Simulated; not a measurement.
# BiTeI: from ε₂ to the dielectric constant ε∞

BiTeI (space group P3m1, No. 156), a = 4.262 Å and c = 6.584 Å. The response was computed with LDA, from independent transitions between the bands, on a mesh of 9 × 9 × 5 k-points with the bands interpolated in between, with Gaussian lines of 0.17 eV full width. The field points along the optic axis.

All transitions between bands add to the electrons' share of the dielectric constant, ε∞, each weighted by the inverse of its energy.

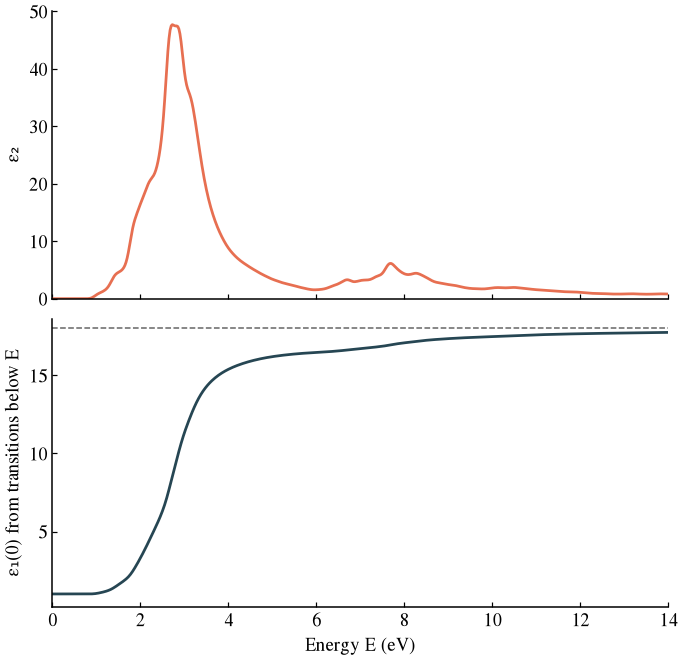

The lower curve adds up the transitions by ε₁(0) = 1 + (2/π) ∫ ε₂(E)/E dE, from zero to the energy on the axis. The dashed line marks where the run's own curve of ε₁ starts, 18.03. Half of what exceeds 1 is reached at 2.8 eV; transitions above 8 eV add 0.94. The integral ends at 17.76, so a small part comes from transitions beyond the plot. Weighted with E instead of 1/E, the same integral counts electrons: up to 14 eV it comes to 17.2 electrons for each BiTeI.

Without local fields ε∞ as a rule comes out larger than with them. Two errors of the gap work against each other: LDA as a rule makes it too small, and leaving out spin–orbit coupling, which is sizeable for Bi, I and Te, as a rule makes it too large.

Run time: 51 s on 4 threads of Intel Xeon Platinum 8488C (Sapphire Rapids), shared host (SCF, optical response and bands, LDA, BiTeI, 3 atoms, k-mesh 6×6×4, cutoff 420 eV, dense mesh 9×9×5).
